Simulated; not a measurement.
# Li: phonon dispersion

Li, hexagonal, space group P6₃/mmc (No. 194), with a = 3.053 Å and c = 5.003 Å. The plot shows phonons computed with PBEsol by linear response on a 4 × 4 × 2 mesh of wavevectors, at the computed lattice constants. The density of states beside it is slightly smoothed.

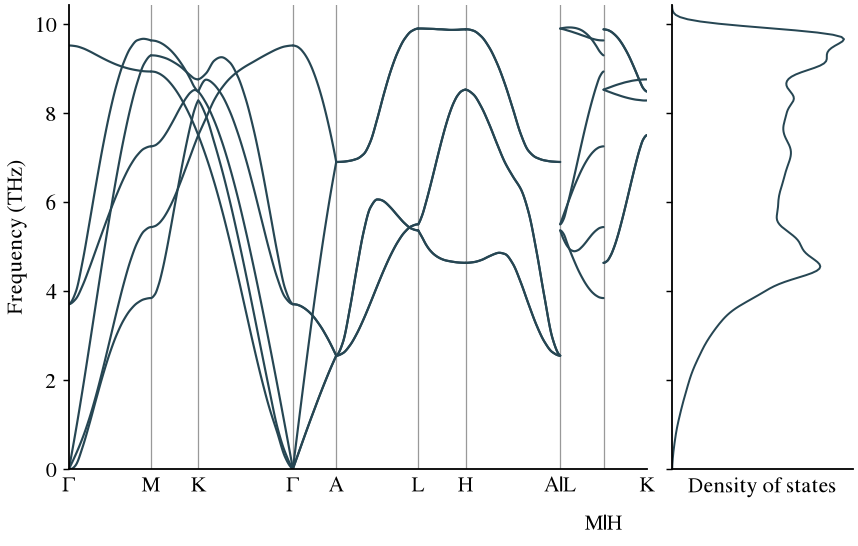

The highest frequency on these lines is 9.92 THz, between L and M, about 17 % of the way from L. Half of the modes lie below 6.69 THz. Along Γ–A, for example, the two lowest branches coincide: they are the transverse acoustic pair, which reaches 2.54 THz at A. The zero-point energy comes to 40.9 meV per atom.

Li normally takes another structure (Im3̄m).

The underlying crystal structure is not the ambient form of Li, or its cell was measured under non-ambient conditions.

Measured cost: 37 s on 2 threads of AMD EPYC 9R45 (Zen 5), shared host (DFPT phonons, PBEsol, Li, 2 atoms, k-mesh 16×16×8, cutoff 420 eV, q-mesh 4×4×2).
